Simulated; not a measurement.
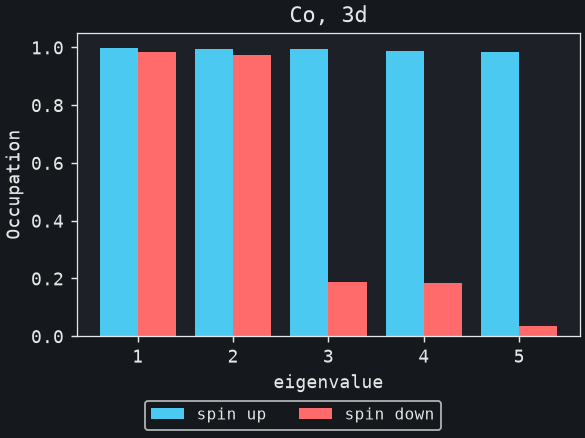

Eigenvalues of the local occupation matrix of the d shell (Löwdin-orthogonalised atomic projectors).

System: CoC2S2N2, space group C2/m (No. 12), 7 atoms in the cell, CoC2S2N2 type.

```xyz
7
Lattice="5.2980 -1.8625 0.0000 5.2980 1.8625 0.0000 -1.6853 0.0000 5.9312" Properties=species:S:1:pos:R:3 pbc="T T T"
Co    0.0000    0.0000    0.0000
C     7.7314    0.0000    1.2967
C     1.1792    0.0000    4.6345
S     6.1020    0.0000    1.5899
S     2.8086    0.0000    4.3413
N     8.8417    0.0000    1.0257
N     0.0689    0.0000    4.9055
```

Method: DFT PBEsol+U, scalar-relativistic, plane waves, PAW, Ueff = 4 eV on Co d, spin-polarised, 5×5×3 k mesh, 420 eV cutoff.

How many states of the shell are filled, counting eigenvalues over 0.6?

Answer. Counting eigenvalues over 0.6 as filled, Co has 7 filled d states (d⁷), 5 up and 2 down, high spin; the eigenvalues sum to 7.3. The small eigenvalues come from mixing with neighbours' orbitals.

Start of the run: ferromagnetic start, free, natural orbitals of the symmetric run filled by rank. Such runs often end in metastable states, so this need not be the lowest one. The atoms aren't at rest in this cell (largest force 3.6 eV/Å), so the relaxed material can differ.

The run behind this (7 atoms in its input) took 7.4 s (wall time) on 4 threads of Arm Neoverse V1, with a peak memory of 0.61 GiB. Command: `dft run input.yaml --threads 4 --pin off --max-ram 6144MiB --backend cpu --events-out ev --progress --plain --runs-dir out`. The host was shared with other jobs. The program was a development build.
